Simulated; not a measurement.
# LiCuO2 (C2/m): one cell, many starting occupations, part 2 of 2

DFT+U has many self-consistent solutions. How far apart do the states of LiCuO2 (C2/m) lie when only the starting occupations change? Cell and atoms stay fixed.

DFT PBEsol+U (U = 5 eV, J = 0.7 eV on Cu d), plane waves, PAW. The steps go on from the part before.

## Step 6: Random orbitals: drawn by pairs, first filling

input.yaml

```yaml
crystal:
  lattice:
    - [2.85290778, -1.34857274, 0.0]
    - [2.85290778, 1.34857274, 0.0]
    - [-2.70862248, 0.0, 4.80049446]
  atoms:
    - { symbol: Cu, position: [0.0, 0.0, 0.0], spin: 2.0 }
    - { symbol: Li, position: [0.0, 0.0, 0.5] }
    - { symbol: O, position: [0.42472295, 0.42472295, 0.7478558] }
    - { symbol: O, position: [0.57527705, 0.57527705, 0.2521442] }
basis:
  ecutwfc: 420
  ecutrho_ratio: 4
kpoints:
  mp_grid: { grid: [8, 8, 4] }
hamiltonian:
  xc: pbesol
  hubbard:
    sites:
      - { site: 0, l: d, u: 5.0, j: 0.7, starting_ns: [{ spin: up, occupation_matrix: s0up }, { spin: down, occupation_matrix: s0down }] }
    occupation_matrices:
      s0up:
        matrix:
          - [0.97, 0.0, 0.0, 0.0, 0.0]
          - [0.0, 0.97, 0.0, 0.0, 0.0]
          - [0.0, 0.0, 0.97, 0.0, 0.0]
          - [0.0, 0.0, 0.0, 0.97, 0.0]
          - [0.0, 0.0, 0.0, 0.0, 0.97]
      s0down:
        matrix:
          - [0.02, 0.0, 0.0, 0.0, 0.0]
          - [0.0, 0.97, 0.0, 0.0, 0.0]
          - [0.0, 0.0, 0.97, 0.0, 0.0]
          - [0.0, 0.0, 0.0, 0.02, 0.0]
          - [0.0, 0.0, 0.0, 0.0, 0.97]
    ns_hold: until_converged
scf:
  occupations: { method: gaussian, width: 0.05 }
  lower_state_search: "off"
  max_iter: 150
output:
  forces: true
  stress: true
  eigenvalues: true
  populations: true
  hubbard: { sites: [{ site: 0, l: d }] }
magnetization:
  spin_polarized: true
```

The typed matrices put 0.97 on the chosen orbitals and 0.02 on the others, and are held until the SCF converges, then released.

Command:

```console
$ dft run input.yaml --threads 2 --pin off --max-ram 3072MiB --backend cpu --events-out ev --progress --plain --runs-dir out
```

What it wrote, cut to the lines that bear on the results:

```text
Warning: RAYON_NUM_THREADS=2 ignored (pool sized by the plan → 2); use --threads N
Cu: projections on atomic orbitals take those of the free atom [Ne] 3s2 3p6 3d10 4s1, of charge +0.00 (hamiltonian.pseudopotentials.projection_atoms); the dataset's partial waves leave at most 2.0e-6 of an orbital's norm unspanned inside its sphere
Li: projections on atomic orbitals take those of the free atom 1s2 2s1, of charge +0.00 (hamiltonian.pseudopotentials.projection_atoms); the dataset's partial waves leave at most 8.9e-11 of an orbital's norm unspanned inside its sphere
O: projections on atomic orbitals take those of the free atom [He] 2s2 2p4, of charge +0.00 (hamiltonian.pseudopotentials.projection_atoms); the dataset's partial waves leave at most 1.9e-8 of an orbital's norm unspanned inside its sphere
[...]
Pseudopotentials: kind: paw
Pseudopotential: Cu, paw, valence charge 19, recommended cutoff 420 eV (normal), Cu.paw
Pseudopotential: Li, paw, valence charge 3, recommended cutoff 420 eV (normal), Li.paw
[...]
WARN: the starting moments were not kept: the SCF closed with an absolute magnetisation of 4.4e-6 μB, where they sum to 2 μB in size (1 site). That is at most 0.1 of that sum. Measured as dr2_m measures the in/out step, that magnetisation stands 1.8e-11 eV from none, at or under the [...]
--- Band table (eV; the first three rows and the last of 156) ---
[... band rows left out ...]
[...]
Occupation matrices written to <dir>
--- Löwdin populations: 4 sites ---
  site symbol       q [e]    m [muB]
     0     Cu     17.8275    -0.0000
     1     Li      2.2888    -0.0000
     2      O      6.8437     0.0000
     3      O      6.8437     0.0000
  spilling = 0.005769 (of n_electrons = 34.000000)
--- Occupation matrices: 1 shell (run DFT+U table (all-electron-ortho-atomic); ε = 2.44e-4) ---
  Cu0 d_3D: site group C2h (2/m)
  Cu0 d_3D up     Tr n = 4.6318  λ = 0.662 0.978 0.997 0.997 0.998  [yz 0.95 Bg(1.00) | x2-y2 0.78 Ag(1.00) | z2 0.87 Ag(1.00) | xy 0.95 Bg(1.00) | xz 0.90 Ag(1.00)]
  Cu0 d_3D dn     Tr n = 4.6318  λ = 0.662 0.978 0.997 0.997 0.998  [yz 0.95 Bg(1.00) | x2-y2 0.78 Ag(1.00) | z2 0.87 Ag(1.00) | xy 0.95 Bg(1.00) | xz 0.90 Ag(1.00)]
  specified occupation → Cu0 d_3D up: matrix, ‖Δ‖_F = 0.3113, Tr Δ = +0.2182, displaced = 0.1986, d_λ = 0.3113; orbital distance = 0.0000
  specified occupation → Cu0 d_3D dn: matrix, ‖Δ‖_F = 1.4039, Tr Δ = -1.6818, displaced = 1.1486, d_λ = 1.1542; orbital distance = 1.4793
  Tr n, λ and their labels are of the run-group-symmetrised matrices; stabiliser: 8 of 8 elements of G0×{1,Θ} (closed), max defect 3.0e-6 at τ = 5.2e-5
```

Run time: 38 s. Hardware: 2 threads of Arm Neoverse N1, shared host; peak memory 0.43 GiB.

Result: a gap on the mesh of 0.56 eV, pressure 1.5 GPa, no moment over 0.05 μB in any sphere, largest force component 0.22 eV/Å, 4 symmetry operations imposed. The program reports that the typed filling wasn't kept.

The shells' filling, with natural orbitals sorted by occupation:

```csv
shell,channel,electrons,over 0.8,0.2 to 0.8,under 0.2
Cu 3d (atom 1),up,4.63,4,1,0
Cu 3d (atom 1),down,4.63,4,1,0
```

## Step 7: From atoms, default search

input.yaml

```yaml
crystal:
  lattice:
    - [2.85290778, -1.34857274, 0.0]
    - [2.85290778, 1.34857274, 0.0]
    - [-2.70862248, 0.0, 4.80049446]
  atoms:
    - { symbol: Cu, position: [0.0, 0.0, 0.0], spin: 2.0 }
    - { symbol: Li, position: [0.0, 0.0, 0.5] }
    - { symbol: O, position: [0.42472295, 0.42472295, 0.7478558] }
    - { symbol: O, position: [0.57527705, 0.57527705, 0.2521442] }
basis:
  ecutwfc: 420
  ecutrho_ratio: 4
kpoints:
  mp_grid: { grid: [8, 8, 4] }
hamiltonian:
  xc: pbesol
  hubbard: { sites: [{ site: 0, l: d, u: 5.0, j: 0.7 }] }
scf:
  occupations: { method: gaussian, width: 0.05 }
output:
  forces: true
  stress: true
  eigenvalues: true
  populations: true
  hubbard: { sites: [{ site: 0, l: d }] }
  write_density: true
  write_potential: true
  elf: true
  volumetric_format: npy
magnetization:
  spin_polarized: true
```

Command:

```console
$ dft run input.yaml --threads 2 --pin off --max-ram 3072MiB --backend cpu --events-out ev --progress --plain --runs-dir out
```

What it wrote:

```text
Warning: RAYON_NUM_THREADS=2 ignored (pool sized by the plan → 2); use --threads N
Cu: projections on atomic orbitals take those of the free atom [Ne] 3s2 3p6 3d10 4s1, of charge +0.00 (hamiltonian.pseudopotentials.projection_atoms); the dataset's partial waves leave at most 2.0e-6 of an orbital's norm unspanned inside its sphere
Li: projections on atomic orbitals take those of the free atom 1s2 2s1, of charge +0.00 (hamiltonian.pseudopotentials.projection_atoms); the dataset's partial waves leave at most 8.9e-11 of an orbital's norm unspanned inside its sphere
O: projections on atomic orbitals take those of the free atom [He] 2s2 2p4, of charge +0.00 (hamiltonian.pseudopotentials.projection_atoms); the dataset's partial waves leave at most 1.9e-8 of an orbital's norm unspanned inside its sphere
Engine: dft, aarch64-unknown-linux-gnu
Pseudopotentials: kind: paw
Pseudopotential: Cu, paw, valence charge 19, recommended cutoff 420 eV (normal), Cu.paw
Pseudopotential: Li, paw, valence charge 3, recommended cutoff 420 eV (normal), Li.paw
Pseudopotential: O, paw, valence charge 6, recommended cutoff 420 eV (normal), O.paw
Functional definition: PBEsol
  exchange = pbesol_x
  correlation = pbesol_c
Crystal: 4 atoms, lattice volume = 36.938 Å³
Basis set: ecut = 420 eV, 733 PW (Γ), exchange–correlation on 48×48×80 points (8 copies of the dense FFT grid, shifted against one another)
Bands: 22, of which v1, the nominal top of the filled ones, is band 17 counted from 1 (16 counted from 0)
Symmetry: 4 space group operations
Space group: C2/m (ITA 12), of the structure as read, at distance tolerance 3.3e-5 Å
Magnetic group: BNS 12.58 (UNI 65), of the structure as read, at distance tolerance 3.3e-5 Å
k-points: 78 of 256
Non-local potential: Cu, projectors of the file, l = 0: 3, l = 1: 2, l = 2: 3, l = 3: 1
Non-local potential: Li, projectors of the file, l = 0: 3, l = 1: 2, l = 2: 1
Non-local potential: O, projectors of the file, l = 0: 2, l = 1: 2, l = 2: 1
PAW form: soft (Blöchl's): semilocal exchange-correlation on the pseudo side does not see the compensation charge
PAW frozen core: Cu, regenerated for the run's functional, and the local potential with it (the file was generated under x = pbe(κ = 0.804, μ = 0.2195149727645171), c = pbe(β = 0.06672455060314922))
PAW frozen core: O, regenerated for the run's functional, and the local potential with it (the file was generated under x = pbe(κ = 0.804, μ = 0.2195149727645171), c = pbe(β = 0.06672455060314922))
PAW one-centre angular grid: Cu, 590 points (default); XC on 64 Gauss nodes
PAW one-centre angular grid: Li, 110 points (default); XC on 64 Gauss nodes
PAW one-centre angular grid: O, 110 points (default); XC on 64 Gauss nodes
Initial density: superposition of atomic densities (chi_scale 0.1, normalization cell, long waves kept (reshape's long-wave potential 0.19 eV rms))
Starting moments: Σ|m| = 2 μB on 1 of 4 sites
Initial wavefunctions: pseudopotential atomic-orbital guess
Functional: x = pbesol(κ = 0.804, μ = 0.12345679012345678), c = pbesol(β = 0.046)
SCF iter   1: F=—  HF=-7910.542338 eV  |F-HF|=—  |Δ(HF+E_count)|=         —  Δρ=1.80e-1 (↑1.11e-1 ↓1.80e-1)  dr2=2.04e0  dr2_m=6.73e0  M=0.111 μB ∫|m|=0.366 μB  β_m=0.30  ethr=3.10e-3  ⟨swp⟩=5.2  Hψ=13234  notcnv=0
preconditioner: auto → Kerker (q_TF=auto, 2.691 Å⁻¹)  [metal: Δε(μ)=0.021 eV  Ē_g=14.690 eV  σ=0.050 eV  W_gap=0.23  n_scr=18 (ndim 8)  ℏωp=29.9 eV  f_vac=0.000  D(μ)=1.08/eV (n_scr^D=4)]
spin=Collinear: Kerker preconditioning applied to the charge; magnetization (m = ρ↑ − ρ↓) channel mixes plain (no charge-response kernel on spin).
SCF iter   2: F=—  HF=-7910.804476 eV  |F-HF|=—  |Δ(HF+E_count)|=   2.62e-1  Δρ=1.09e-1 (↑1.09e-1 ↓9.72e-2)  dr2=2.67e-1  dr2_m=3.40e0  M=0.029 μB ∫|m|=0.415 μB  β_m=0.30  ethr=3.10e-3  ⟨swp⟩=2.0  Hψ=6533  notcnv=0  defer=147
SCF iter   3: F=—  HF=-7911.178070 eV  |F-HF|=—  |Δ(HF+E_count)|=   3.74e-1  Δρ=7.89e-2 (↑7.89e-2 ↓7.30e-2)  dr2=1.52e-1  dr2_m=1.84e0  M=0.006 μB ∫|m|=0.369 μB  β_m=0.30  ethr=7.86e-4  ⟨swp⟩=2.0  Hψ=6345  notcnv=0  defer=148
SCF iter   4: F=—  HF=-7911.486901 eV  |F-HF|=—  |Δ(HF+E_count)|=   3.09e-1  Δρ=5.83e-2 (↑5.83e-2 ↓4.76e-2)  dr2=5.46e-2  dr2_m=9.44e-1  M=0.016 μB ∫|m|=0.333 μB  β_m=0.30  ethr=4.46e-4  ⟨swp⟩=2.5  Hψ=6873  notcnv=0  defer=148
SCF iter   5: F=—  HF=-7911.561807 eV  |F-HF|=—  |Δ(HF+E_count)|=   7.49e-2  Δρ=4.57e-2 (↑4.57e-2 ↓3.37e-2)  dr2=5.76e-2  dr2_m=5.31e-1  M=0.001 μB ∫|m|=0.298 μB  β_m=0.30  ethr=1.61e-4  ⟨swp⟩=2.2  Hψ=5609  notcnv=0  defer=148
SCF iter   6: F=—  HF=-7911.593419 eV  |F-HF|=—  |Δ(HF+E_count)|=   3.16e-2  Δρ=3.27e-2 (↑2.70e-2 ↓3.27e-2)  dr2=1.14e-2  dr2_m=2.99e-1  M=0.000 μB ∫|m|=0.258 μB  β_m=0.30  ethr=1.61e-4  ⟨swp⟩=2.6  Hψ=5201  notcnv=0  defer=148
SCF iter   7: F=—  HF=-7911.620250 eV  |F-HF|=—  |Δ(HF+E_count)|=   2.68e-2  Δρ=2.35e-2 (↑2.13e-2 ↓2.35e-2)  dr2=1.39e-3  dr2_m=1.70e-1  M=0.000 μB ∫|m|=0.228 μB  β_m=0.30  ethr=3.35e-5  ⟨swp⟩=2.0  Hψ=6847  notcnv=0  defer=148
Mixer restart at iter 7: flushing history
spin-set hold released at iteration 7 (site moments contracting): the magnetisation degrees of freedom join the quasi-Newton model from the next iteration; the mixer history was flushed
SCF iter   8: F=—  HF=-7911.635253 eV  |F-HF|=—  |Δ(HF+E_count)|=   1.50e-2  Δρ=1.83e-2 (↑1.58e-2 ↓1.83e-2)  dr2=1.48e-3  dr2_m=9.84e-2  M=0.000 μB ∫|m|=0.201 μB  β_m=0.65  ethr=4.10e-6  ⟨swp⟩=1.5  Hψ=4862  notcnv=0  defer=148
SCF iter   9: F=—  HF=-7911.660149 eV  |F-HF|=—  |Δ(HF+E_count)|=   2.49e-2  Δρ=4.89e-3 (↑4.89e-3 ↓1.59e-3)  dr2=8.76e-3  dr2_m=1.36e-3  M=0.000 μB ∫|m|=0.094 μB  β_m=0.60  ethr=4.10e-6  ⟨swp⟩=2.0  Hψ=6363  notcnv=0  defer=148
[... 1 line left out ...]
SCF iter  11: F=—  HF=-7911.661376 eV  |F-HF|=—  |Δ(HF+E_count)|=   1.96e-3  Δρ=1.56e-3 (↑1.56e-3 ↓7.28e-4)  dr2=2.60e-4  dr2_m=4.30e-4  M=0.000 μB ∫|m|=0.048 μB  β_m=0.90  ethr=8.68e-7  ⟨swp⟩=2.1  Hψ=6322  notcnv=0  defer=148
SCF iter  12: F=—  HF=-7911.662250 eV  |F-HF|=—  |Δ(HF+E_count)|=   8.74e-4  Δρ=2.34e-4 (↑5.87e-5 ↓2.34e-4)  dr2=1.83e-5  dr2_m=3.62e-6  M=0.000 μB ∫|m|=0.004 μB  β_m=0.94  ethr=7.66e-7  ⟨swp⟩=2.0  Hψ=5447  notcnv=0  defer=148
SCF iter  13: F=—  HF=-7911.662261 eV  |F-HF|=—  |Δ(HF+E_count)|=   1.15e-5  Δρ=2.37e-4 (↑2.05e-4 ↓2.37e-4)  dr2=4.46e-5  dr2_m=5.51e-7  M=0.000 μB ∫|m|=0.002 μB  β_m=0.94  ethr=5.38e-8  ⟨swp⟩=2.0  Hψ=5984  notcnv=0  defer=148
SCF iter  14: F=—  HF=-7911.662254 eV  |F-HF|=—  |Δ(HF+E_count)|=   6.56e-6  Δρ=5.89e-5 (↑3.36e-5 ↓5.89e-5)  dr2=2.70e-6  dr2_m=8.12e-8  M=0.000 μB ∫|m|=0.001 μB  β_m=0.87  ethr=5.38e-8  ⟨swp⟩=2.0  Hψ=4803  notcnv=0  defer=148
SCF iter  15: F=—  HF=-7911.662254 eV  |F-HF|=—  |Δ(HF+E_count)|=   1.50e-7  Δρ=1.32e-5 (↑1.32e-5 ↓1.28e-5)  dr2=1.15e-7  dr2_m=1.19e-8  M=0.000 μB ∫|m|=0.000 μB  β_m=0.93  ethr=7.93e-9  ⟨swp⟩=2.1  Hψ=4521  notcnv=0  defer=148
iter 16 did not close the SCF: its close was put off for a magnetic moment that had not settled (scf_convergence_deferred on its scf_iter line)
SCF iter  16: F=-7911.662254 eV  HF=-7911.662254 eV  |F-HF|=1.99e-9  |Δ(HF+E_count)|=   5.84e-8  Δρ=3.77e-6 (↑3.77e-6 ↓3.19e-6)  dr2=1.31e-8  dr2_m=2.20e-9  M=0.000 μB ∫|m|=0.000 μB  β_m=0.97  ethr=2.94e-10  ⟨swp⟩=11.1  Hψ=19358  notcnv=0
iter 17 did not close the SCF: its close was put off for a magnetic moment that had not settled (scf_convergence_deferred on its scf_iter line)
SCF iter  17: F=-7911.662254 eV  HF=-7911.662254 eV  |F-HF|=4.71e-9  |Δ(HF+E_count)|=   9.88e-9  Δρ=2.56e-6 (↑2.50e-6 ↓2.56e-6)  dr2=7.07e-9  dr2_m=3.87e-10  M=0.000 μB ∫|m|=0.000 μB  β_m=0.98  ethr=3.84e-11  ⟨swp⟩=4.1  Hψ=17554  notcnv=0
SCF iter  18: F=-7911.662254 eV  HF=-7911.662254 eV  |F-HF|=7.46e-11  |Δ(HF+E_count)|=   1.23e-9  Δρ=4.73e-7 (↑3.81e-7 ↓4.73e-7)  dr2=2.02e-10  dr2_m=1.44e-11  M=0.000 μB ∫|m|=0.000 μB  ethr=2.08e-11  ⟨swp⟩=4.5  Hψ=16438  notcnv=0
SCF 1 converged in 18 iterations: F = -7911.662254 eV  dr2 = 2.02e-10
WARN: the starting moments were not kept: the SCF closed with an absolute magnetisation of 6.4e-6 μB, where they sum to 2 μB in size (1 site). That is at most 0.1 of that sum. Measured as dr2_m measures the in/out step, that magnetisation stands 2.0e-11 eV from none, at or under the dr2_threshold of 1.0e-7 eV: it is no larger than a step whose dr2_m would equal this threshold. The system may hold no moment; this SCF shows only that its start led to no more than that. To try another start: raise the starting moments (crystal.atoms[].spin, magnetization.per_species, magnetization.initial_magnetization, or on a non-collinear deck that types none of these the spinor_matrix: blocks that start its atoms; where the total moment is fixed, keep their sum and leave initial_magnetization as it is; typed ones take the place of any that the run laid by itself, positive ones on a crystal's lanthanoids without a Hubbard term where scf.initial_density.shell_occupations: [] is typed) or, if the notice of its spin-set hold's release reads "site moments contracting" or "site moments show no strong build", lengthen the hold (scf.mixing.spin_hold: { on: { confirm: 4 } }). Each may lead to a state that holds a moment. A second SCF, from the converged charge density, with the starting moments and any scf.initial_density.shell_occupations laid on it anew, would have followed, and was not run: the deck does not ask for one (magnetization.retry_lost_moments is false, the default). To let it run, set magnetization.retry_lost_moments: true and run the deck again, where that key's refused combinations let it; where memory then withholds it, that run's warning says so.
SCF converged after 18 iterations
Magnetization: 0.0000 μB (17.0000 up, 17.0000 down)
Absolute magnetization: 0.0000 μB (∫|ρ↑−ρ↓|, with the PAW one-centre terms)
Spin contamination: 0.0000 ħ² per cell (⟨S²⟩ above its minimum at these occupations)
Per-site moments (μB) at R_I (Å): [(3.259762940829824e-7, 0.7547727100742427), (-1.1158245202754663e-9, 0.8698027870056032), (1.5222316105841333e-7, 0.7547727100742427), (1.522231609700675e-7, 0.7547727100742427)]
Free energy (F): -7911.662254 eV
Harris-Foulkes:  -7911.662254 eV  (|F-HF|=7.46e-11)
Internal energy: -7911.662254 eV  (E = F + TS)
E sigma→0 (E₀):  -7911.662254 eV
Fermi energy:    7.606447 eV
--- Per-component energies (eV) ---
  E_band       = -612.940881
  E_kinetic    = 667.826699
  E_local      = -6338.864140  (includes V_loc(G=0)·N_el)
  E_nonlocal   = 448.829330
  E_hartree    = 2729.481400
  E_xc         = -245.275313
  E_vxc        = -316.050556  (∫ρ·V_xc dr)
  E_hubbard    = 1.170761  (on-site DFT+U / exact-exchange correction)
  E_vhub       = -17.575415  (the Hubbard potential's part of the band-sum identity)
  E_paw        = -1941.749806  (= ΣΔE_a)
  E_vpaw       = -516.073430  (= ΣTr[D̂ρ^β])
  E_aug_tail   = 0.004873  (compensation charges beyond the density's cutoff)
  E_ewald      = -3233.362836
  E_core_change = 0.276778  (= ΣΔE_core)
  E_smearing   = -0.000000  (= −TS)
  E_closure    = 0.000000  (closes the sum)
  Σ components = -7911.662254   (vs F -7911.662254, Δ=0.00e0)
--- DFT+U+J on-site energies (Liechtenstein; fll double counting; per corrected site; eV) ---
  site 0 (l=d): U=5.0000  J=0.7000  Tr N=9.2637  E_int=180.776202  E_dc=179.605441  E_U=1.170761
--- Forces (eV/Å), atoms counted from 1 ---
  atom   1  Cu    -0.00000000    -0.00000000     0.00000000
  atom   2  Li     0.00000000     0.00000000     0.00000000
  atom   3  O     -0.01978133    -0.00000000    -0.21837989
  atom   4  O      0.01978133     0.00000000     0.21837989
  max |Σ_I F_I| component: 2.78e-17 eV/Å
--- Stress (GPa, compression-positive) ---
        0.443571       0.000000      -0.554759
        0.000000       2.568353      -0.000000
       -0.554758      -0.000000       1.383439
  P = ⅓ Tr σ = 1.4651 GPa (14.651 kbar)
--- Band table (eV; the first three rows and the last of 156) ---
  k-point 0 ↑: bands = ["-104.6015", "-62.4527", "-62.4355", "-61.4095", "-35.0783", "-11.0441", "-9.4860", "0.1782", "1.7653", "2.7900", "3.3835", "3.5635", "4.5322", "6.0357", "6.2138", "6.6830", "7.3081", "9.2043", "12.5987", "15.6751", "20.4683", "22.4452"]
  k-point 1 ↑: bands = ["-104.6014", "-62.4527", "-62.4355", "-61.4095", "-35.0779", "-10.9304", "-9.6579", "0.4551", "1.7854", "2.7920", "3.4258", "3.5634", "4.5637", "5.9877", "6.1144", "6.1176", "7.3288", "9.2984", "13.0451", "15.7287", "20.7272", "22.5475"]
  k-point 2 ↑: bands = ["-104.6013", "-62.4527", "-62.4355", "-61.4095", "-35.0774", "-10.7790", "-9.8657", "0.7586", "1.8058", "2.7993", "3.4977", "3.5634", "4.7454", "5.1848", "6.0263", "6.1664", "7.3106", "9.3879", "13.4596", "15.7967", "21.0185", "22.3156"]
  k-point 77 ↓: bands = ["-104.6018", "-62.4535", "-62.4354", "-61.4149", "-35.0638", "-10.6616", "-9.1797", "0.3187", "1.6747", "1.8787", "2.9684", "3.7837", "3.8162", "5.6714", "5.9855", "6.3646", "6.4195", "9.0035", "14.5474", "16.8194", "19.7353", "20.6844"]
Occupation matrices written to <dir>
--- Löwdin populations: 4 sites ---
  site symbol       q [e]    m [muB]
     0     Cu     17.8275     0.0000
     1     Li      2.2888    -0.0000
     2      O      6.8437     0.0000
     3      O      6.8437     0.0000
  spilling = 0.005769 (of n_electrons = 34.000000)
--- Occupation matrices: 1 shell (run DFT+U table (all-electron-ortho-atomic); ε = 4.63e-4) ---
  Cu0 d_3D: site group C2h (2/m)
  Cu0 d_3D up     Tr n = 4.6318  λ = 0.662 0.978 0.997 0.997 0.998  [yz 0.95 Bg(1.00) | x2-y2 0.78 Ag(1.00) | z2 0.87 Ag(1.00) | xy 0.95 Bg(1.00) | xz 0.90 Ag(1.00)]
  Cu0 d_3D dn     Tr n = 4.6318  λ = 0.662 0.978 0.997 0.997 0.998  [yz 0.95 Bg(1.00) | x2-y2 0.78 Ag(1.00) | z2 0.87 Ag(1.00) | xy 0.95 Bg(1.00) | xz 0.90 Ag(1.00)]
  Tr n, λ and their labels are of the run-group-symmetrised matrices; stabiliser: 8 of 8 elements of G0×{1,Θ} (closed), max defect 6.9e-6 at τ = 9.8e-5
```

It took 18 s on 2 threads of Arm Neoverse N1, shared host; peak memory 0.43 GiB.

Result: a gap on the mesh of 0.56 eV, pressure 1.5 GPa, no moment over 0.05 μB in any sphere, largest force component 0.22 eV/Å, 4 symmetry operations imposed.

The shells' filling, with natural orbitals sorted by occupation:

```csv
shell,channel,electrons,over 0.8,0.2 to 0.8,under 0.2
Cu 3d (atom 1),up,4.63,4,1,0
Cu 3d (atom 1),down,4.63,4,1,0
```

Axes a, b and c in the maps are those of this run's conventional cell (a, b, c = 5.706, 2.697, 5.512 Å).

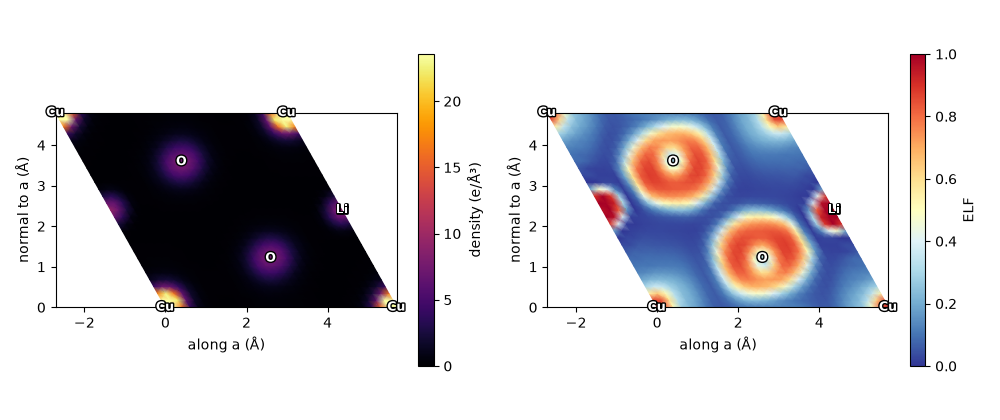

Density (left) and ELF (right) in a lattice plane of the grid's cell (edges 5.71 and 5.51 Å, at 0.000 of the third edge), which holds Cu and Li and O. Only atoms in the plane are labelled; the density scale stops at 23.57 e/Å³. Both are smooth fields of the valence electrons: close to the nuclei they are not physical.

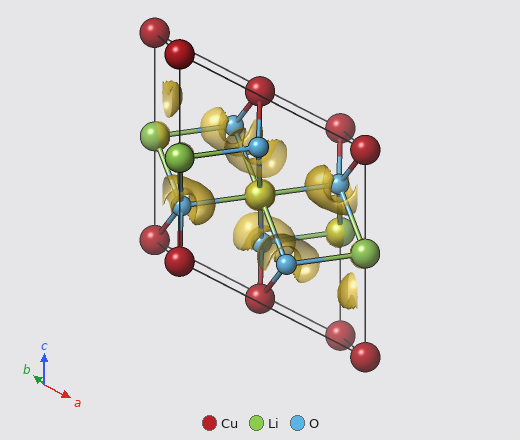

Surface of ELF = 0.81, drawn in one cell.

Outside the cores ELF peaks at 0.88 on the O–Li line, 0.7 Å from O; 0.87 beside O, off the lines to its neighbours, 0.6 Å from O.

## Step 8: Results

This closing draws on all 2 parts.

Energies count from the lowest free state and have the smearing extrapolated to zero.

| start | energy (meV/atom) | gap (eV) | pressure (GPa) | largest moment (μB) | SCF cycles | time |
| --- | --- | --- | --- | --- | --- | --- |
| natural orbitals of the symmetric run, filled by rank | 0.0 | 0.56 | 1.5 | 0.00 | 25 | 23 s |
| random orbitals: drawn by pairs, first filling | 0.0 | 0.56 | 1.5 | 0.00 | 46 | 38 s |
| from atoms, default search | 0.0 | 0.56 | 1.5 | 0.00 | 18 | 18 s |
| from atoms, symmetry kept, no search | 0.0 | 0.56 | 1.5 | 0.00 | 18 | 16 s |
| random orbitals: fully mixed, first filling | 0.0 | 0.56 | 1.5 | 0.00 | 28 | 41 s |
| random orbitals: single harmonics, first filling | 0.0 | 0.56 | 1.5 | 0.00 | 37 | 33 s |

The 6 free runs end within about 1 meV/atom of each other. The run with the program's default settings reaches the lowest one found. The lowest state found need not be the ground state, and the geometry wasn't relaxed for any of them.
